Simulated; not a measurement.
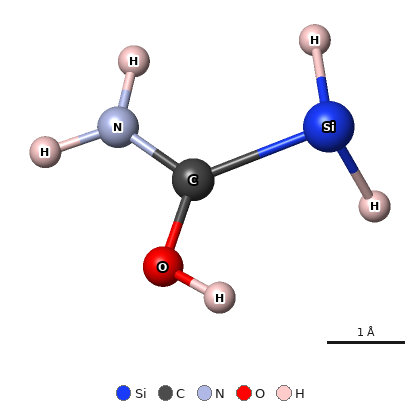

Fig. 1: The input geometry (ball-and-stick view, seen at a tilt). Bond lengths as drawn: C–N 1.32 Å, C–O 1.31 Å, C–Si 1.92 Å, H–N 1.00 to 1.01 Å, H–O 1.00 Å and H–Si 1.51 Å.

**Geometry relaxation of CH₅NOSi**

The run: geometry relaxation of CH₅NOSi. Method and program: RKS PBE0-D4/def2-TZVP.

Figures and captions count atoms from 1; the log counts them from 0 in places.

Input file:
```yaml
crystal:
  periodic: [false, false, false]
  atoms:
    - {symbol: Si, position_ang: [0.754798, -1.170023, 0.476661]}
    - {symbol: C, position_ang: [-0.765148, -0.125710, -0.059243]}
    - {symbol: N, position_ang: [-1.987888, -0.618038, -0.145124]}
    - {symbol: O, position_ang: [-0.678004, 1.097460, -0.510046]}
    - {symbol: H, position_ang: [0.283487, 1.365902, -0.568783]}
    - {symbol: H, position_ang: [0.993420, -0.327758, 1.712942]}
    - {symbol: H, position_ang: [-0.062218, -2.292834, 1.078127]}
    - {symbol: H, position_ang: [-2.730030, -0.092866, -0.583923]}
    - {symbol: H, position_ang: [-2.174989, -1.531280, 0.227637]}
basis:
  gaussian: {orbitals: def2-TZVP}
hamiltonian: {xc: pbe0, dispersion: d4}
relax: {f_tol: 0.005, max_steps: 200}
```

Machine: 8 threads of Arm Neoverse V1, 23 GiB of memory available, shared host.

Run as:
```bash
dft run in.yaml --threads 8 --pin off --events-out ev --progress --plain --max-ram 19148MiB
```

What the program printed:
```
Functional definition: PBE0
  name "PBE0"
  cite "Adamo & Barone, J. Chem. Phys. 110, 6158 (1999) doi:10.1063/1.478522"
  cite "Perdew, Burke & Ernzerhof, Phys. Rev. Lett. 77, 3865 (1996) doi:10.1103/PhysRevLett.77.3865"
  parent pbe
  parameter a = 0.25
  parameter kappa = 0.804
  parameter beta = 0.06672455060314922
  exchange = (1 - a)*pbe_x(kappa = kappa, mu = beta*pi^2/3) + a*exact_x
  correlation = pbe_c(beta = beta)
974 factors; their error is unknown
mean field evaluation 1: about -12519.1566 eV, gradient 5.7e1 eV
mean field evaluation 2: about -12513.8814 eV, gradient 7.5e1 eV
mean field evaluation 4: about -12525.1736 eV, gradient 3.0e0 eV
mean field evaluation 8: about -12525.2412 eV, gradient 3.6e-1 eV
mean field evaluation 16: about -12525.2413 eV, gradient 2.4e-5 eV
mean field -12525.24130882 eV, -460.2941281858 hartree, gradient 2.4e-5 eV, S^2 0.000000; 0 other end points of the search recorded, 0 dependent functions left out
the calculation of the forces begins
reference -12525.24133628 eV, -460.2941291947 hartree; 20, 20 occupied and 140, 140 virtual orbitals, 974 factors
relax step   1: F+E_penalty+E_count = -12525.38619472 eV  Δ(F+E_penalty+E_count) = +0.000e0 eV  max|allowed force component| = 1.457e0 eV/Å  Δτ_max = 0.0000 Å  (29 SCF iters, accepted)
these checks for a lower state are left out or cut short: starts, cluster_reference, orbital_swaps, neighbouring_geometries, increment
974 factors; their error is unknown
mean field -12525.28689011 eV, -460.2958032670 hartree, gradient 2.6e-5 eV, S^2 0.000000; 0 other end points of the search recorded, 0 dependent functions left out
[... from here on the field's lines of each further geometry are left out, up to the last ...]
relax step   2: F+E_penalty+E_count = -12525.43203414 eV  Δ(F+E_penalty+E_count) = -4.584e-2 eV  max|allowed force component| = 6.952e-1 eV/Å  Δτ_max = 0.0816 Å  (31 SCF iters, accepted)
relax step   3: F+E_penalty+E_count = -12525.45313099 eV  Δ(F+E_penalty+E_count) = -2.110e-2 eV  max|allowed force component| = 2.043e-1 eV/Å  Δτ_max = 0.0700 Å  (30 SCF iters, accepted)
relax step   4: F+E_penalty+E_count = -12525.46090053 eV  Δ(F+E_penalty+E_count) = -7.770e-3 eV  max|allowed force component| = 3.085e-1 eV/Å  Δτ_max = 0.1538 Å  (30 SCF iters, accepted)
relax step   5: F+E_penalty+E_count = -12525.47195506 eV  Δ(F+E_penalty+E_count) = -1.105e-2 eV  max|allowed force component| = 1.552e-1 eV/Å  Δτ_max = 0.0555 Å  (30 SCF iters, accepted)
relax step   6: F+E_penalty+E_count = -12525.47507616 eV  Δ(F+E_penalty+E_count) = -3.121e-3 eV  max|allowed force component| = 2.566e-1 eV/Å  Δτ_max = 0.0564 Å  (31 SCF iters, accepted)
relax step   7: F+E_penalty+E_count = -12525.47463473 eV  Δ(F+E_penalty+E_count) = +4.414e-4 eV  max|allowed force component| = 3.851e-1 eV/Å  Δτ_max = 0.0372 Å  (30 SCF iters, rejected (line search))
relax step   8: F+E_penalty+E_count = -12525.47775999 eV  Δ(F+E_penalty+E_count) = -2.684e-3 eV  max|allowed force component| = 5.817e-2 eV/Å  Δτ_max = 0.0181 Å  (32 SCF iters, accepted)
relax step   9: F+E_penalty+E_count = -12525.47941368 eV  Δ(F+E_penalty+E_count) = -1.654e-3 eV  max|allowed force component| = 3.462e-2 eV/Å  Δτ_max = 0.0732 Å  (31 SCF iters, accepted)
relax step  10: F+E_penalty+E_count = -12525.47980894 eV  Δ(F+E_penalty+E_count) = -3.953e-4 eV  max|allowed force component| = 2.637e-2 eV/Å  Δτ_max = 0.0175 Å  (31 SCF iters, accepted)
relax step  11: F+E_penalty+E_count = -12525.47994823 eV  Δ(F+E_penalty+E_count) = -1.393e-4 eV  max|allowed force component| = 2.127e-2 eV/Å  Δτ_max = 0.0250 Å  (32 SCF iters, accepted)
relax step  12: F+E_penalty+E_count = -12525.47996663 eV  Δ(F+E_penalty+E_count) = -1.839e-5 eV  max|allowed force component| = 9.146e-3 eV/Å  Δτ_max = 0.0019 Å  (33 SCF iters, accepted)
the calculation of the forces begins
reference -12525.33510019 eV, -460.2975749549 hartree; 20, 20 occupied and 140, 140 virtual orbitals, 974 factors
relax step  13: F+E_penalty+E_count = -12525.47997151 eV  Δ(F+E_penalty+E_count) = -4.881e-6 eV  max|allowed force component| = 3.441e-3 eV/Å  Δτ_max = 0.0007 Å  (34 SCF iters, accepted)
```

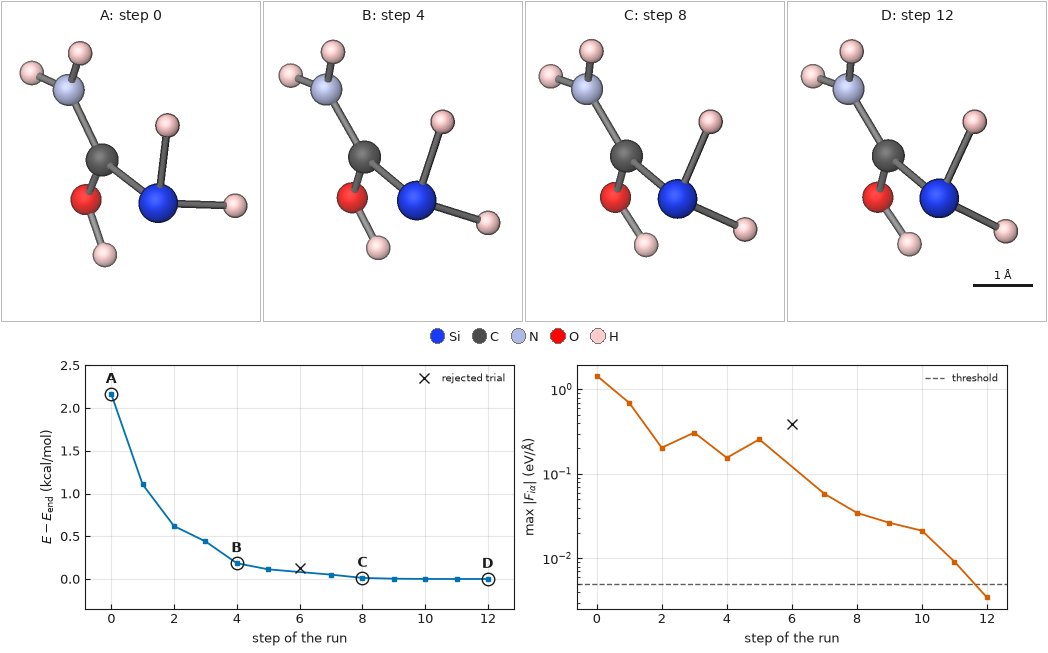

Fig. 2: Frames of the relaxation (ball-and-stick view, seen at a tilt) above the curves, on which the letters mark them (the first geometry is step 0 here and step 1 in the log).

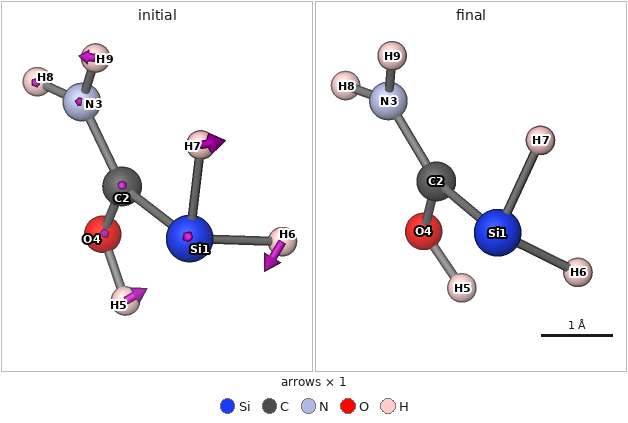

Fig. 3: Before (left) and after (right) the relaxation, at one scale (ball-and-stick view, seen at a tilt). The pink arrows give the displacements, at true length. The atom that moves furthest after the best rigid fit is H6 (0.51 Å). By element the largest moves are H 0.51 Å, Si 0.14 Å, O 0.11 Å, N 0.11 Å, C 0.10 Å. Among the contacts that change: O4–H5 1.000 → 0.965 Å, Si1–C2 1.920 → 1.886 Å, C2–O4 1.307 → 1.330 Å. Among the angles that change: Si1–C2–N3 123.2° → 126.3°. Over 12 geometry steps the energy falls by 2.16 kcal/mol. Largest force component: 1.5 eV/Å at the start, 0.0034 eV/Å at the end. The line search rejected the trial step at point 6 (counted from 0) and went back. (Atoms are counted from 1 in the order of the input.)

```
974 factors; their error is unknown
mean field -12525.33507278 eV, -460.2975739475 hartree, gradient 2.4e-5 eV, S^2 0.000000; 1 other end points of the search recorded, 0 dependent functions left out
the calculation of the forces begins
reference -12525.33510019 eV, -460.2975749549 hartree; 20, 20 occupied and 140, 140 virtual orbitals, 974 factors
Total energy: -12525.47999892 eV, -460.3028998851 hartree
Atom 0 at     0.684034    -1.282100     0.424771 Å, force     0.001636    -0.001095     0.000936 eV/Å
Atom 1 at    -0.800769    -0.213190    -0.033968 Å, force    -0.003210     0.002705    -0.001860 eV/Å
Atom 2 at    -2.038071    -0.637631    -0.238838 Å, force    -0.001664    -0.001532    -0.001164 eV/Å
Atom 3 at    -0.664392     1.057562    -0.403824 Å, force     0.001250    -0.003441     0.000553 eV/Å
Atom 4 at     0.238648     1.331938    -0.202814 Å, force    -0.000524     0.001536     0.000315 eV/Å
Atom 5 at     1.271630    -0.201376     1.311031 Å, force     0.000107    -0.000022    -0.000038 eV/Å
Atom 6 at    -0.046261    -2.124784     1.443802 Å, force     0.000373     0.000063    -0.000160 eV/Å
Atom 7 at    -2.725925    -0.047151    -0.679489 Å, force     0.001294     0.001171     0.000723 eV/Å
Atom 8 at    -2.285467    -1.578415     0.007576 Å, force     0.000738     0.000615     0.000696 eV/Å
Dipole moment:    -0.751761     0.315511    -0.203962 e Å
```

Trajectory as extended XYZ (Å, eV, eV/Å), 13 frames, from step=1 to step=13:
```
9
Properties=species:S:1:pos:R:3:forces:R:3 step=1 energy=-12525.38619
Si    0.7548   -1.1700    0.4767   -0.0391   0.1911  -0.2123
C    -0.7651   -0.1257   -0.0592    0.2802  -1.1827   0.5997
N    -1.9879   -0.6180   -0.1451   -0.0520   0.2769  -0.1389
O    -0.6780    1.0975   -0.5100    1.3598   1.1749  -0.4711
H     0.2835    1.3659   -0.5688   -1.4569  -0.5040   0.2432
H     0.9934   -0.3278    1.7129   -0.0045   0.0379  -0.0482
H    -0.0622   -2.2928    1.0781   -0.0711   0.0286   0.0414
H    -2.7300   -0.0929   -0.5839   -0.0408  -0.0563  -0.0496
H    -2.1750   -1.5313    0.2276    0.0245   0.0335   0.0359
9
Properties=species:S:1:pos:R:3:forces:R:3 step=2 energy=-12525.43203
Si    0.7642   -1.1748    0.4495   -0.2455   0.0953  -0.0054
C    -0.7688   -0.1402   -0.0322    0.2346  -0.6952  -0.0261
N    -1.9929   -0.6225   -0.1522   -0.0721   0.1604  -0.0014
O    -0.6679    1.0817   -0.5105    0.5014   0.6759  -0.0897
H     0.2721    1.3514   -0.4893   -0.5921  -0.2009   0.0234
H     1.0225   -0.3019    1.6598    0.0668   0.0067   0.0178
H    -0.0767   -2.2646    1.0847    0.0517  -0.0192   0.0853
H    -2.7153   -0.1083   -0.6383    0.0333  -0.0546   0.0530
H    -2.2038   -1.5158    0.2568    0.0219   0.0316  -0.0569
9
Properties=species:S:1:pos:R:3:forces:R:3 step=3 energy=-12525.45313
Si    0.7567   -1.1892    0.4383   -0.2043  -0.0299   0.0670
C    -0.7700   -0.1625   -0.0516    0.0856  -0.0829   0.1135
N    -2.0033   -0.6212   -0.1694   -0.0187   0.0342  -0.0480
O    -0.6676    1.0861   -0.4911   -0.0989  -0.0115  -0.0243
H     0.2590    1.3465   -0.4467    0.0798   0.0376   0.0084
H     1.0632   -0.2884    1.6198    0.0305   0.0325  -0.0750
H    -0.0614   -2.2537    1.1521    0.0567   0.0414  -0.0303
H    -2.7222   -0.0915   -0.6449    0.0703  -0.0597   0.0683
H    -2.2210   -1.5212    0.2217   -0.0010   0.0384  -0.0797
9
Properties=species:S:1:pos:R:3:forces:R:3 step=4 energy=-12525.46090
Si    0.7257   -1.2375    0.4418   -0.1460   0.0686   0.0044
C    -0.7823   -0.1809   -0.0296    0.3085  -0.0575  -0.1704
N    -2.0088   -0.6324   -0.2067   -0.0306  -0.2112   0.1735
O    -0.6758    1.0778   -0.4443    0.0250   0.0787   0.0080
H     0.2494    1.3496   -0.3980   -0.0508  -0.0420   0.1176
H     1.1574   -0.2474    1.5053    0.0175  -0.0006  -0.0254
H    -0.0824   -2.2013    1.2875    0.0394   0.0089  -0.0016
H    -2.7243   -0.0508   -0.6066   -0.1150   0.0324  -0.1324
H    -2.2253   -1.5723    0.0788   -0.0479   0.1225   0.0263
9
Properties=species:S:1:pos:R:3:forces:R:3 step=5 energy=-12525.47196
Si    0.7160   -1.2449    0.4361   -0.0932   0.0439   0.0394
C    -0.7851   -0.1918   -0.0371    0.1552   0.0891  -0.0280
N    -2.0176   -0.6319   -0.2133   -0.0628  -0.1394   0.0732
O    -0.6719    1.0752   -0.4326   -0.0622  -0.0847  -0.0235
H     0.2482    1.3455   -0.3442    0.0706   0.0118   0.0718
H     1.1823   -0.2248    1.4611   -0.0128  -0.0617  -0.0441
H    -0.0682   -2.2051    1.3127    0.0556   0.0769  -0.0299
H    -2.7221   -0.0556   -0.6468   -0.0130  -0.0279  -0.0224
H    -2.2482   -1.5617    0.0923   -0.0374   0.0921  -0.0364
9
Properties=species:S:1:pos:R:3:forces:R:3 step=6 energy=-12525.47508
Si    0.7067   -1.2468    0.4241   -0.0376  -0.0721   0.0574
C    -0.7927   -0.1992   -0.0286    0.1478  -0.0645  -0.0780
N    -2.0256   -0.6361   -0.2196   -0.0958   0.0139   0.0262
O    -0.6612    1.0628   -0.4192   -0.2566   0.1076  -0.0857
H     0.2523    1.3339   -0.2909    0.1536   0.0168   0.0679
H     1.2067   -0.2129    1.4117    0.0226   0.0013   0.0055
H    -0.0578   -2.1729    1.3435    0.0398  -0.0117   0.0142
H    -2.7213   -0.0616   -0.6694    0.0028   0.0121  -0.0069
H    -2.2736   -1.5623    0.0767    0.0234  -0.0035  -0.0006
9
Properties=species:S:1:pos:R:3:forces:R:3 step=7 energy=-12525.47464 accepted=F
Si    0.7049   -1.2579    0.4277   -0.0339  -0.0670   0.0326
C    -0.7880   -0.2057   -0.0362   -0.0182  -0.0271  -0.0813
N    -2.0287   -0.6337   -0.2156    0.0522   0.0215  -0.0105
O    -0.6566    1.0520   -0.4457   -0.3851   0.0369  -0.0118
H     0.2356    1.3489   -0.2612    0.3260   0.0386   0.0540
H     1.2194   -0.2136    1.3963    0.0221   0.0139  -0.0028
H    -0.0567   -2.1670    1.3659    0.0258   0.0016   0.0151
H    -2.7217   -0.0502   -0.6574    0.0032  -0.0020  -0.0266
H    -2.2747   -1.5678    0.0543    0.0079  -0.0163   0.0312
9
Properties=species:S:1:pos:R:3:forces:R:3 step=8 energy=-12525.47776
Si    0.7022   -1.2541    0.4271    0.0024  -0.0182   0.0079
C    -0.7915   -0.2010   -0.0389    0.0449  -0.0154   0.0582
N    -2.0286   -0.6338   -0.2197   -0.0254   0.0032  -0.0158
O    -0.6649    1.0648   -0.4250   -0.0201   0.0565  -0.0430
H     0.2482    1.3414   -0.2800   -0.0162  -0.0301   0.0203
H     1.2152   -0.2164    1.4052    0.0078   0.0023  -0.0191
H    -0.0501   -2.1750    1.3597   -0.0036   0.0024   0.0006
H    -2.7233   -0.0583   -0.6698   -0.0002   0.0030  -0.0043
H    -2.2738   -1.5628    0.0697    0.0103  -0.0037  -0.0050
9
Properties=species:S:1:pos:R:3:forces:R:3 step=9 energy=-12525.47941
Si    0.6924   -1.2744    0.4258   -0.0346   0.0225  -0.0266
C    -0.7960   -0.2082   -0.0334   -0.0093   0.0235  -0.0198
N    -2.0334   -0.6360   -0.2310    0.0094  -0.0114   0.0103
O    -0.6665    1.0620   -0.4097    0.0044  -0.0293  -0.0053
H     0.2401    1.3386   -0.2305    0.0089  -0.0018   0.0079
H     1.2521   -0.2068    1.3427    0.0157   0.0013   0.0200
H    -0.0528   -2.1452    1.4094    0.0051  -0.0022   0.0160
H    -2.7216   -0.0548   -0.6835    0.0014   0.0057   0.0108
H    -2.2808   -1.5704    0.0386   -0.0012  -0.0083  -0.0133
9
Properties=species:S:1:pos:R:3:forces:R:3 step=10 energy=-12525.47981
Si    0.6873   -1.2745    0.4261   -0.0011  -0.0045  -0.0124
C    -0.7996   -0.2088   -0.0350    0.0085  -0.0171   0.0264
N    -2.0367   -0.6361   -0.2338   -0.0069   0.0032  -0.0087
O    -0.6657    1.0607   -0.4091    0.0062   0.0013  -0.0072
H     0.2405    1.3331   -0.2207    0.0001   0.0134   0.0008
H     1.2627   -0.2059    1.3338   -0.0039   0.0051  -0.0028
H    -0.0472   -2.1380    1.4242   -0.0039   0.0022   0.0027
H    -2.7257   -0.0511   -0.6800    0.0021  -0.0002   0.0014
H    -2.2822   -1.5746    0.0227   -0.0011  -0.0034  -0.0002
9
Properties=species:S:1:pos:R:3:forces:R:3 step=11 energy=-12525.47995
Si    0.6837   -1.2820    0.4240    0.0027  -0.0038   0.0117
C    -0.8007   -0.2127   -0.0338   -0.0213   0.0001  -0.0058
N    -2.0384   -0.6372   -0.2379    0.0070   0.0021  -0.0032
O    -0.6643    1.0577   -0.4051   -0.0001  -0.0083   0.0068
H     0.2378    1.3326   -0.2012    0.0046   0.0050  -0.0040
H     1.2725   -0.2024    1.3111    0.0001   0.0003  -0.0032
H    -0.0458   -2.1250    1.4440    0.0017   0.0027  -0.0059
H    -2.7255   -0.0482   -0.6818    0.0024   0.0026   0.0033
H    -2.2859   -1.5779    0.0089    0.0029  -0.0006   0.0003
9
Properties=species:S:1:pos:R:3:forces:R:3 step=12 energy=-12525.47997
Si    0.6838   -1.2820    0.4249    0.0015  -0.0020   0.0022
C    -0.8007   -0.2130   -0.0338   -0.0091   0.0019  -0.0023
N    -2.0382   -0.6375   -0.2383    0.0007  -0.0003  -0.0027
O    -0.6643    1.0577   -0.4040    0.0020  -0.0059   0.0021
H     0.2386    1.3320   -0.2025   -0.0001   0.0031  -0.0008
H     1.2721   -0.2011    1.3107   -0.0011  -0.0022   0.0002
H    -0.0467   -2.1252    1.4437    0.0027   0.0031  -0.0013
H    -2.7258   -0.0476   -0.6800    0.0021   0.0015   0.0015
H    -2.2854   -1.5784    0.0077    0.0015   0.0008   0.0011
9
Properties=species:S:1:pos:R:3:forces:R:3 step=13 energy=-12525.47997
Si    0.6840   -1.2821    0.4248    0.0016  -0.0011   0.0009
C    -0.8008   -0.2132   -0.0340   -0.0032   0.0027  -0.0019
N    -2.0381   -0.6376   -0.2388   -0.0017  -0.0015  -0.0012
O    -0.6644    1.0576   -0.4038    0.0013  -0.0034   0.0006
H     0.2386    1.3319   -0.2028   -0.0005   0.0015   0.0003
H     1.2716   -0.2014    1.3110    0.0001   0.0000   0.0000
H    -0.0463   -2.1248    1.4438    0.0004   0.0001  -0.0002
H    -2.7259   -0.0472   -0.6795    0.0013   0.0012   0.0007
H    -2.2855   -1.5784    0.0076    0.0007   0.0006   0.0007
```

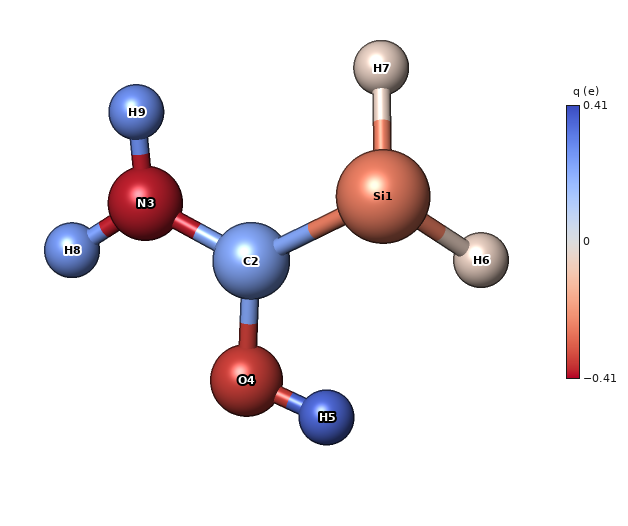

Fig. 4: Mulliken charges, as the colour of each atom (ball-and-stick view, seen at a tilt; atoms are numbered from 1 in the order of the input; Mulliken charges depend strongly on the basis). By element: Si −0.26, C +0.22, N −0.39, O −0.35 and H −0.05 to +0.35 e.

Results in brief:

```tsv
quantity	value
outcome	converged
total energy	−12525.4800 eV
mean-field energy	−12525.3351 eV
dispersion energy	−0.1449 eV
SCF solution under orbital rotations	stable
largest force (length of the vector) at the end	0.005 eV/Å
dipole moment	4.04 D
wall time	16 s (CPU time 1.8 min)
peak memory	0.53 GiB
```
